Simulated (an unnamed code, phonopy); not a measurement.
## SiC (Moissanite 3C): free energy at 0 K against volume, fitted and tested on a withheld row

System: SiC (Moissanite 3C), 1 Si and 1 C in the cell, space group F-43m. From the study “Quasi-harmonic thermodynamics of SiC (Moissanite 3C, F-43m)”.

Method: DFT RPBE, scalar-relativistic, plane waves, PAW (unnamed code).

Computed values, one withheld:

| volume (Å³/atom) | free energy at 0 K (meV/atom) |
| --- | --- |
| 10.663 | 1.71 |
| 10.773 | 1.31 |
| 10.823 | ? |
| 10.885 | 2.33 |
| 10.998 | 4.76 |

**Question.** Fit the rows given and predict the free energy at 0 K at volume = 10.823 Å³/atom.

**Law.** Energy against volume follows the Birch–Murnaghan form, which is a polynomial in the Eulerian strain: second order (which fixes B′ at 4), a parabola in t = (V/10.823)^(−2/3) − 1. In symbols, E = c0 + c1 t + c2 t², with free energy at 0 K in meV/atom.

**Fit.** Least squares on 4 rows gives c0 = 1.5906, c1 = -137.988 and c2 = 15035.

| volume (Å³/atom) | t | computed | fit | computed − fit |
| --- | --- | --- | --- | --- |
| 10.663 | 0.0099786 | 1.71 | 1.711 | -0.001 |
| 10.773 | 0.0030918 | 1.31 | 1.308 | 0.002 |
| 10.885 | -0.0038009 | 2.33 | 2.332 | -0.002 |
| 10.998 | -0.010636 | 4.76 | 4.759 | 0.001 |

The slope vanishes at t = 0.004589, so the minimum lies at V = 10.823 × (1 + t)^(−3/2) = 10.75 Å³/atom. There B = V d²E/dV² = (4/9)(1 + t)² (d²E/dt²) / V = 201 GPa.

**Prediction.** At volume = 10.823 Å³/atom, t = 0, so the law predicts 1.591 meV/atom. The computed value is 1.60 meV/atom, 0.009 above the prediction. The row lies between fitted rows, so this is an interpolation.

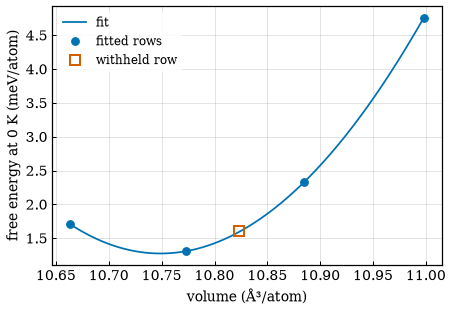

The rows, the fitted law and the withheld row.

Measured cost of this study's runs, whether or not they are used above (unnamed code, RPBE, SiC, 2 atoms), all on 2 threads of Arm Neoverse V2, shared host:

| run | k-mesh | cutoff | q-mesh | wall time |
| --- | --- | --- | --- | --- |
| SCF | 8×8×8 | 420 eV | – | 1 s |
| cell relaxation | 10×10×10 | 420 eV | – | 5.1 s |
| cell relaxation | 12×12×12 | 420 eV | – | 2.3 s |
| DFPT phonons and thermal expansion | 12×12×12 | 487.2 eV | 2×2×2 | 2.4 min |
| DFPT phonons and thermal expansion | 12×12×12 | 487.2 eV | 4×4×4 | 13 min |

[Hosts, paths, dates, database ids (printed as entryN), source tags and the programs' standing remarks are cut or masked in the printed files.]

[A step with changed settings may run another functional than the one named; its input shows which.]
